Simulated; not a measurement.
# Magnetic order in a calculation of FeCl₃

FeCl₃, triclinic, space group P1 (No. 1). Collinear spins, LDA. Red arrows stand for moments up, blue ones for moments down; the arrows' direction in space is only a way to draw them. Other atoms are drawn small. Thin lines mark a cell that repeats in the calculation.

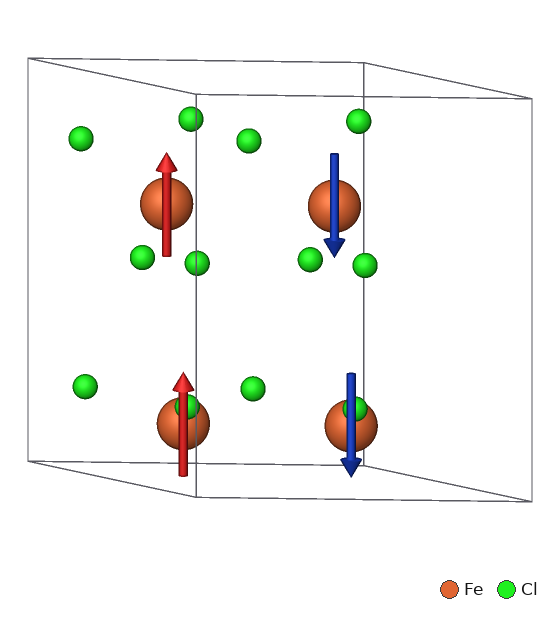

The Fe atoms carry 3.42 μB each, as the program attributes them to the atoms. Weaker moments, up to 0.25 μB on Cl, have no arrow. Counted once each, as many moments point up as down, so the order is antiferromagnetic. Seen from any one Fe atom, both Fe at 3.76 Å are antiparallel; the one Fe at 4.88 Å is parallel; the one Fe at 5.02 Å is parallel. Without a Hubbard U, LDA tends to make the moments of such a compound too small and may leave it a metal where the real one insulates. Whether this order is the lowest in energy takes runs of other orders to tell.

The run (SCF, LDA, spin-polarised, FeCl3, 16 atoms, k-mesh 4×4×4, cutoff 420 eV) took 65 s on 4 threads of Arm Neoverse V1, shared host.
